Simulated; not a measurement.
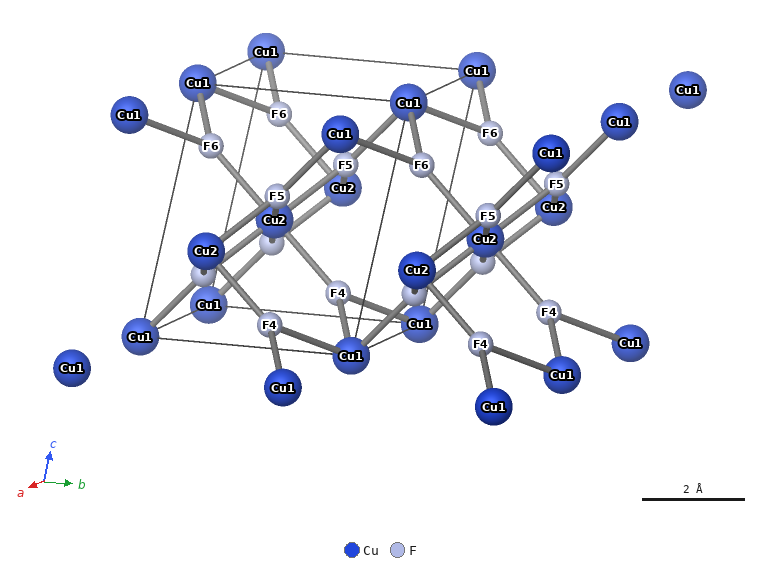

**Figure 1.** The input geometry (ball-and-stick view of the cell of the calculation, repeated 2 × 2 × 1, seen slightly off an axis; atoms are numbered from 1 in the order of the input). Near neighbours in the crystal (not all of them lie inside the picture): Cu has 6 F at 1.91 to 2.31 Å; F has 3 Cu at 1.91 to 2.31 Å.

## Geometry relaxation of CuF$_{2}$ (part 1 of 2)

- system: CuF$_{2}$ (P2₁/c, 6 atoms in the cell)
- method: DFT PBE+U+D3(BJ), scalar-relativistic, plane waves, PAW, Ueff = 4 eV on Cu d, spin-polarised

The structure derives from an entry of the Crystallography Open Database. Figures and captions count atoms from 1; the log counts them from 0 in places.

What the program printed:
```
Warning: checkpoint.read: spin seed differs: saved 8c9145bbfae0…, current 646f5014b173…; the loaded state replaces the seed-built initial guess (but the starting_ns of a DFT+U solve that opens without the state's occupation matrices), so the run may converge into the producing seed's basin, or, where the symmetry group that follows from this deck's starting moments and starting_ns does not hold the saved magnetisation, lose that magnetisation at its first build. Where atoms have moved since the state was saved, this difference can also decide whether moments are moved with them. A self-consistent run of this deck without the state starts from its starting moments and, under a DFT+U term, its starting_ns
Cu: projections on atomic orbitals take those of the free atom [Ne] 3s2 3p6 3d10 4s1, of charge +0.00 (hamiltonian.pseudopotentials.projection_atoms); the dataset's partial waves leave at most 2.0e-6 of an orbital's norm unspanned inside its sphere
F: projections on atomic orbitals take those of the free atom [He] 2s2 2p5, of charge +0.00 (hamiltonian.pseudopotentials.projection_atoms); the dataset's partial waves leave at most 1.6e-8 of an orbital's norm unspanned inside its sphere
Engine: dft, x86_64-unknown-linux-gnu
Pseudopotentials: kind: paw
Pseudopotential: Cu, paw, valence charge 19, recommended cutoff 420 eV (normal), Cu.paw
Pseudopotential: F, paw, valence charge 7, recommended cutoff 420 eV (normal), F.paw
Functional definition: PBE
  parameter kappa = 0.804
  parameter beta = 0.06672455060314922
  exchange = pbe_x(kappa = kappa, mu = beta*pi^2/3)
  correlation = pbe_c(beta = beta)
Crystal: 6 atoms, lattice volume = 68.716 Å³
Basis set: ecut = 420 eV, 1353 PW (Γ), exchange–correlation on 48×64×72 points (8 copies of the dense FFT grid, shifted against one another)
Bands: 41, of which v1, the nominal top of the filled ones, is band 33 counted from 1 (32 counted from 0)
Symmetry: 4 space group operations
Space group: P21/c (ITA 14), of the structure as read, at distance tolerance 4.1e-5 Å
Magnetic group: BNS 14.75 (UNI 82), of the structure as read, at distance tolerance 4.1e-5 Å
k-points: 42 of 96
Non-local potential: Cu, projectors of the file, l = 0: 3, l = 1: 2, l = 2: 3, l = 3: 1
Non-local potential: F, projectors of the file, l = 0: 2, l = 1: 2, l = 2: 1
PAW form: soft (Blöchl's): semilocal exchange-correlation on the pseudo side does not see the compensation charge
PAW one-centre angular grid: Cu, 590 points (default); XC on 64 Gauss nodes
PAW one-centre angular grid: F, 110 points (default); XC on 64 Gauss nodes
Initial density: read from a saved state, or passed on in memory by an earlier SCF of this step, an earlier step, the calling program or the single point that the run made first
Starting moments: Σ|m| = 1.7 μB on 2 of 6 sites; this step starts from the density that it was given
Initial wavefunctions: pseudopotential atomic-orbital guess
Functional: x = pbe(κ = 0.804, μ = 0.2195149727645171), c = pbe(β = 0.06672455060314922)
iter 1 solved again at ethr=1.98e-7 eV; its pass at ethr=3.10e-3 eV (dr2=1.31e-4 eV) is discarded
SCF iter   1: F=—  HF=-16481.387148 eV  |F-HF|=—  |Δ(HF+E_count)|=         —  Δρ=3.13e-6 (↑2.26e-6 ↓3.13e-6)  dr2=5.02e-9  dr2_m=9.18e-10  M=2.000 μB ∫|m|=2.088 μB  β_m=0.30  ethr=1.98e-7  ⟨swp⟩=3.0  Hψ=21607  notcnv=0
eigensolver tolerance schedule: the retry pair's looser diagonalisation over-reported the residual by 26026.74 of it (diagonalisation noise at an unbounded share of the residual, at the tolerance the schedule requests for it); recorded, not acted on — ethr = c·dr2/N_el stays at c = 1.0e-1
preconditioner: auto → Resta (q_TF=auto, 2.710 Å⁻¹)  ε∞=4.7  [insulator: Δε(μ)=1.614 eV  Ē_g=16.414 eV  σ=0.050 eV  W_gap=1.00  n_scr=22 (ndim 8)  ℏωp=31.7 eV  f_vac=0.177  D(μ)=0.00/eV (n_scr^D=0)  ε∞_Penn≈4.7]
spin=Collinear: Resta preconditioning applied to the charge; magnetization (m = ρ↑ − ρ↓) channel mixes plain (no charge-response kernel on spin).
SCF iter   2: F=—  HF=-16481.387146 eV  |F-HF|=—  |Δ(HF+E_count)|=   2.18e-6  Δρ=2.14e-6 (↑1.46e-6 ↓2.14e-6)  dr2=1.81e-9  dr2_m=7.03e-10  M=2.000 μB ∫|m|=2.088 μB  β_m=0.48  ethr=7.60e-12  ⟨swp⟩=6.3  Hψ=14485  notcnv=0
SCF iter   3: F=-16481.387146 eV  HF=-16481.387146 eV  |F-HF|=2.79e-9  |Δ(HF+E_count)|=   6.08e-9  Δρ=1.66e-6 (↑8.07e-7 ↓1.66e-6)  dr2=1.01e-9  dr2_m=3.98e-10  M=2.000 μB ∫|m|=2.088 μB  ethr=2.75e-12  ⟨swp⟩=1.1  Hψ=8825  notcnv=0
SCF 1 converged in 3 iterations: F = -16481.387146 eV  dr2 = 1.01e-9
  greatest PAW one-centre occupation: 1.000 electrons in one spin orbital (limit 2), on the Cu atom at site 0 (counted from 0), in its partial waves of l = 0
relax step   1: F+E_penalty+E_count = -16481.38714594 eV  Δ(F+E_penalty+E_count) = +0.000e0 eV  max|allowed force component| = 2.251e-1 eV/Å  Δτ_max = 0.0000 Å  P = +4.289 GPa  Ω = 68.716 Å³  fix = [volume]  reactions: volume +4.289 GPa  (3 SCF iters, dr2 threshold 1.00e-7 eV, accepted)
Basis set: ecut = 420 eV, 1357 PW (Γ), exchange–correlation on 48×64×72 points (8 copies of the dense FFT grid, shifted against one another)
Initial density: handed on by an earlier stage of this run
Initial wavefunctions: those handed on with the density
iter 1 solved again at ethr=1.41e-6 eV; its pass at ethr=3.10e-3 eV (dr2=9.33e-4 eV) is discarded
SCF iter   1: F=—  HF=-16481.395872 eV  |F-HF|=—  |Δ(HF+E_count)|=         —  Δρ=1.80e-3 (↑8.12e-4 ↓1.80e-3)  dr2=1.02e-3  dr2_m=2.00e-4  M=2.000 μB ∫|m|=2.088 μB  β_m=0.30  ethr=1.41e-6  ⟨swp⟩=2.0  Hψ=15089  notcnv=0
preconditioner: auto → Resta (q_TF=auto, 2.710 Å⁻¹)  ε∞=4.7  [insulator: Δε(μ)=1.628 eV  Ē_g=16.409 eV  σ=0.050 eV  W_gap=1.00  n_scr=22 (ndim 8)  ℏωp=31.7 eV  f_vac=0.178  D(μ)=0.00/eV (n_scr^D=0)  ε∞_Penn≈4.7]
spin=Collinear: Resta preconditioning applied to the charge; magnetization (m = ρ↑ − ρ↓) channel mixes plain (no charge-response kernel on spin).
SCF iter   2: F=—  HF=-16481.395920 eV  |F-HF|=—  |Δ(HF+E_count)|=   4.80e-5  Δρ=1.24e-3 (↑5.56e-4 ↓1.24e-3)  dr2=4.01e-4  dr2_m=1.03e-4  M=2.000 μB ∫|m|=2.089 μB  β_m=0.58  ethr=1.41e-6  ⟨swp⟩=1.3  Hψ=3995  notcnv=0
SCF iter   3: F=—  HF=-16481.396146 eV  |F-HF|=—  |Δ(HF+E_count)|=   2.26e-4  Δρ=4.65e-4 (↑2.20e-4 ↓4.65e-4)  dr2=1.21e-4  dr2_m=1.46e-5  M=2.000 μB ∫|m|=2.089 μB  β_m=0.55  ethr=6.07e-7  ⟨swp⟩=2.0  Hψ=5212  notcnv=0
SCF iter   4: F=—  HF=-16481.396167 eV  |F-HF|=—  |Δ(HF+E_count)|=   2.09e-5  Δρ=1.92e-4 (↑5.85e-5 ↓1.92e-4)  dr2=1.06e-5  dr2_m=4.49e-6  M=2.000 μB ∫|m|=2.089 μB  β_m=0.77  ethr=1.83e-7  ⟨swp⟩=2.0  Hψ=6048  notcnv=0
SCF iter   5: F=—  HF=-16481.396216 eV  |F-HF|=—  |Δ(HF+E_count)|=   4.84e-5  Δρ=1.29e-4 (↑6.96e-5 ↓1.29e-4)  dr2=8.73e-6  dr2_m=1.53e-6  M=2.000 μB ∫|m|=2.089 μB  β_m=0.88  ethr=1.61e-8  ⟨swp⟩=2.0  Hψ=6216  notcnv=0
SCF iter   6: F=—  HF=-16481.396236 eV  |F-HF|=—  |Δ(HF+E_count)|=   2.00e-5  Δρ=3.06e-5 (↑1.45e-5 ↓3.06e-5)  dr2=3.72e-7  dr2_m=1.38e-7  M=2.000 μB ∫|m|=2.089 μB  β_m=0.94  ethr=9.09e-10  ⟨swp⟩=3.9  Hψ=16407  notcnv=0
SCF iter   7: F=-16481.396237 eV  HF=-16481.396237 eV  |F-HF|=4.23e-7  |Δ(HF+E_count)|=   1.51e-6  Δρ=2.65e-5 (↑1.07e-5 ↓2.65e-5)  dr2=5.44e-7  dr2_m=5.20e-8  M=2.000 μB ∫|m|=2.089 μB  ethr=5.63e-10  ⟨swp⟩=5.0  Hψ=14315  notcnv=0
SCF 2 converged in 7 iterations: F = -16481.396237 eV  dr2 = 5.44e-7
  greatest PAW one-centre occupation: 1.000 electrons in one spin orbital (limit 2), on the Cu atom at site 1 (counted from 0), in its partial waves of l = 0
relax step   2: F+E_penalty+E_count = -16481.39623665 eV  Δ(F+E_penalty+E_count) = -9.091e-3 eV  max|allowed force component| = 1.683e-1 eV/Å  Δτ_max = 0.0130 Å  P = +4.048 GPa  Ω = 68.716 Å³  fix = [volume]  reactions: volume +4.048 GPa  (7 SCF iters, dr2 threshold 6.00e-7 eV, accepted)
Basis set: ecut = 420 eV, 1363 PW (Γ), exchange–correlation on 48×64×72 points (8 copies of the dense FFT grid, shifted against one another)
iter 1 solved again at ethr=1.10e-5 eV; its pass at ethr=3.10e-3 eV (dr2=7.25e-3 eV) is discarded
SCF iter   1: F=—  HF=-16481.405639 eV  |F-HF|=—  |Δ(HF+E_count)|=         —  Δρ=4.88e-3 (↑2.17e-3 ↓4.88e-3)  dr2=7.28e-3  dr2_m=1.43e-3  M=2.000 μB ∫|m|=2.090 μB  β_m=0.30  ethr=1.10e-5  ⟨swp⟩=1.8  Hψ=15338  notcnv=0
preconditioner: auto → Resta (q_TF=auto, 2.710 Å⁻¹)  ε∞=4.7  [insulator: Δε(μ)=1.673 eV  Ē_g=16.376 eV  σ=0.050 eV  W_gap=1.00  n_scr=22 (ndim 8)  ℏωp=31.7 eV  f_vac=0.174  D(μ)=0.00/eV (n_scr^D=0)  ε∞_Penn≈4.7]
spin=Collinear: Resta preconditioning applied to the charge; magnetization (m = ρ↑ − ρ↓) channel mixes plain (no charge-response kernel on spin).
SCF iter   2: F=—  HF=-16481.406290 eV  |F-HF|=—  |Δ(HF+E_count)|=   6.51e-4  Δρ=3.43e-3 (↑1.46e-3 ↓3.43e-3)  dr2=3.04e-3  dr2_m=7.82e-4  M=2.000 μB ∫|m|=2.090 μB  β_m=0.65  ethr=1.10e-5  ⟨swp⟩=1.0  Hψ=3444  notcnv=0
SCF iter   3: F=—  HF=-16481.409145 eV  |F-HF|=—  |Δ(HF+E_count)|=   2.85e-3  Δρ=1.35e-3 (↑6.02e-4 ↓1.35e-3)  dr2=1.03e-3  dr2_m=1.39e-4  M=2.000 μB ∫|m|=2.090 μB  β_m=0.66  ethr=4.61e-6  ⟨swp⟩=2.0  Hψ=5329  notcnv=0
SCF iter   4: F=—  HF=-16481.409710 eV  |F-HF|=—  |Δ(HF+E_count)|=   5.65e-4  Δρ=8.20e-4 (↑2.77e-4 ↓8.20e-4)  dr2=2.57e-4  dr2_m=7.30e-5  M=2.000 μB ∫|m|=2.090 μB  β_m=0.83  ethr=1.56e-6  ⟨swp⟩=2.0  Hψ=6295  notcnv=0
SCF iter   5: F=—  HF=-16481.410427 eV  |F-HF|=—  |Δ(HF+E_count)|=   7.17e-4  Δρ=5.37e-4 (↑3.76e-4 ↓5.37e-4)  dr2=1.97e-4  dr2_m=2.08e-5  M=2.000 μB ∫|m|=2.090 μB  β_m=0.83  ethr=3.89e-7  ⟨swp⟩=2.0  Hψ=6300  notcnv=0
SCF iter   6: F=—  HF=-16481.410658 eV  |F-HF|=—  |Δ(HF+E_count)|=   2.31e-4  Δρ=1.17e-4 (↑5.94e-5 ↓1.17e-4)  dr2=7.43e-6  dr2_m=1.64e-6  M=2.000 μB ∫|m|=2.089 μB  β_m=0.92  ethr=2.99e-7  ⟨swp⟩=2.0  Hψ=6216  notcnv=0
SCF iter   7: F=—  HF=-16481.410672 eV  |F-HF|=—  |Δ(HF+E_count)|=   1.40e-5  Δρ=5.70e-5 (↑1.96e-5 ↓5.70e-5)  dr2=2.07e-6  dr2_m=3.07e-7  M=2.000 μB ∫|m|=2.089 μB  β_m=0.96  ethr=1.13e-8  ⟨swp⟩=2.0  Hψ=5712  notcnv=0
SCF iter   8: F=-16481.410675 eV  HF=-16481.410674 eV  |F-HF|=2.39e-7  |Δ(HF+E_count)|=   2.00e-6  Δρ=2.13e-5 (↑4.65e-6 ↓2.13e-5)  dr2=1.48e-7  dr2_m=5.41e-8  M=2.000 μB ∫|m|=2.089 μB  ethr=9.09e-10  ⟨swp⟩=5.6  Hψ=14935  notcnv=0
SCF 3 converged in 8 iterations: F = -16481.410675 eV  dr2 = 1.48e-7
relax step   3: F+E_penalty+E_count = -16481.41067455 eV  Δ(F+E_penalty+E_count) = -1.444e-2 eV  max|allowed force component| = 2.885e-2 eV/Å  Δτ_max = 0.0345 Å  P = +3.136 GPa  Ω = 68.716 Å³  energy of the carried Pulay correction = +1.079e-16 eV  fix = [volume]  reactions: volume +3.136 GPa  (8 SCF iters, dr2 threshold 6.00e-7 eV, accepted)
Initial wavefunctions: pseudopotential atomic-orbital guess (no wavefunctions were taken with the density)
iter 1 solved again at ethr=2.09e-7 eV; its pass at ethr=3.10e-3 eV (dr2=1.38e-4 eV) is discarded
SCF iter   1: F=—  HF=-16481.410262 eV  |F-HF|=—  |Δ(HF+E_count)|=         —  Δρ=1.40e-4 (↑1.40e-4 ↓1.23e-4)  dr2=2.13e-6  dr2_m=3.53e-7  M=2.000 μB ∫|m|=2.089 μB  β_m=0.30  ethr=2.09e-7  ⟨swp⟩=3.1  Hψ=21529  notcnv=0
preconditioner: auto → Resta (q_TF=auto, 2.710 Å⁻¹)  ε∞=4.7  [insulator: Δε(μ)=1.681 eV  Ē_g=16.380 eV  σ=0.050 eV  W_gap=1.00  n_scr=22 (ndim 8)  ℏωp=31.7 eV  f_vac=0.174  D(μ)=0.00/eV (n_scr^D=0)  ε∞_Penn≈4.7]
spin=Collinear: Resta preconditioning applied to the charge; magnetization (m = ρ↑ − ρ↓) channel mixes plain (no charge-response kernel on spin).
SCF iter   2: F=—  HF=-16481.410618 eV  |F-HF|=—  |Δ(HF+E_count)|=   3.56e-4  Δρ=9.88e-5 (↑9.88e-5 ↓8.71e-5)  dr2=1.06e-6  dr2_m=1.87e-7  M=2.000 μB ∫|m|=2.089 μB  β_m=0.65  ethr=3.22e-9  ⟨swp⟩=1.2  Hψ=3534  notcnv=0
SCF iter   3: F=—  HF=-16481.410964 eV  |F-HF|=—  |Δ(HF+E_count)|=   3.45e-4  Δρ=1.26e-5 (↑6.44e-6 ↓1.26e-5)  dr2=1.11e-7  dr2_m=1.22e-8  M=2.000 μB ∫|m|=2.089 μB  β_m=0.71  ethr=1.61e-9  ⟨swp⟩=2.0  Hψ=5533  notcnv=0
SCF iter   4: F=—  HF=-16481.410963 eV  |F-HF|=—  |Δ(HF+E_count)|=   5.73e-7  Δρ=9.70e-6 (↑5.42e-6 ↓9.70e-6)  dr2=3.98e-8  dr2_m=8.16e-9  M=2.000 μB ∫|m|=2.089 μB  β_m=0.85  ethr=1.68e-10  ⟨swp⟩=2.0  Hψ=6049  notcnv=0
SCF iter   5: F=—  HF=-16481.410964 eV  |F-HF|=—  |Δ(HF+E_count)|=   8.27e-7  Δρ=7.50e-6 (↑6.54e-6 ↓7.50e-6)  dr2=5.42e-8  dr2_m=2.14e-9  M=2.000 μB ∫|m|=2.089 μB  β_m=0.73  ethr=6.03e-11  ⟨swp⟩=2.0  Hψ=6216  notcnv=0
SCF iter   6: F=—  HF=-16481.410964 eV  |F-HF|=—  |Δ(HF+E_count)|=   2.90e-8  Δρ=2.16e-6 (↑1.81e-6 ↓2.16e-6)  dr2=5.18e-9  dr2_m=2.23e-10  M=2.000 μB ∫|m|=2.089 μB  β_m=0.77  ethr=6.03e-11  ⟨swp⟩=2.0  Hψ=6216  notcnv=0
SCF iter   7: F=-16481.410964 eV  HF=-16481.410964 eV  |F-HF|=7.60e-10  |Δ(HF+E_count)|=   7.22e-9  Δρ=1.20e-6 (↑3.16e-7 ↓1.20e-6)  dr2=5.28e-10  dr2_m=2.04e-10  M=2.000 μB ∫|m|=2.089 μB  ethr=5.82e-12  ⟨swp⟩=4.0  Hψ=10989  notcnv=0
SCF 4 converged in 7 iterations: F = -16481.410964 eV  dr2 = 5.28e-10
relax step   4: F+E_penalty+E_count = -16481.41096383 eV  Δ(F+E_penalty+E_count) = -2.893e-4 eV  max|allowed force component| = 2.943e-2 eV/Å  Δτ_max = 0.0000 Å  P = +3.149 GPa  Ω = 68.716 Å³  fix = [volume]  reactions: volume +3.149 GPa  stress off target by 2.32e-1 GPa on what of the cell is left free  SCF on the basis re-selected at this cell (its energy is not comparable with the rows above)  (7 SCF iters)
```

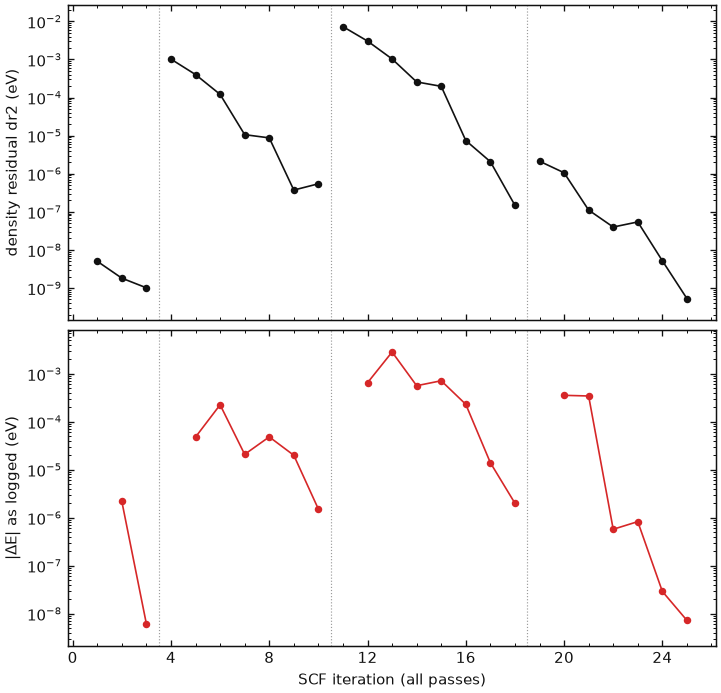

**Figure 2.** Convergence of the self-consistent field: density residual dr2 and size of the energy change against the SCF iteration. The dotted lines part the SCF passes of the relaxation: geometry steps, rejected trials and re-solves on a re-selected basis. The passes take 3, 7, 8 and 7 iterations.

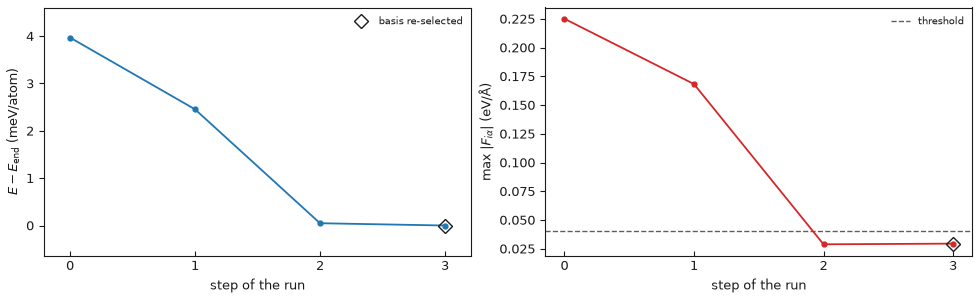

**Figure 3.** Progress of the relaxation, step by step (the first geometry is step 0 here and step 1 in the log).

Time and hardware: the PBE+U+D3(BJ) fixed-volume relaxation behind this (6 atoms in its input) took 7.8 s on 8 threads of Intel Xeon 6975P-C (Granite Rapids), with a peak memory of 0.66 GiB. Launch command: `dft run input.yaml --threads 8 --pin off --max-ram 22528MiB --backend cpu --events-out ev --progress --plain --runs-dir out`. The host was shared with other jobs. The program was a development build.
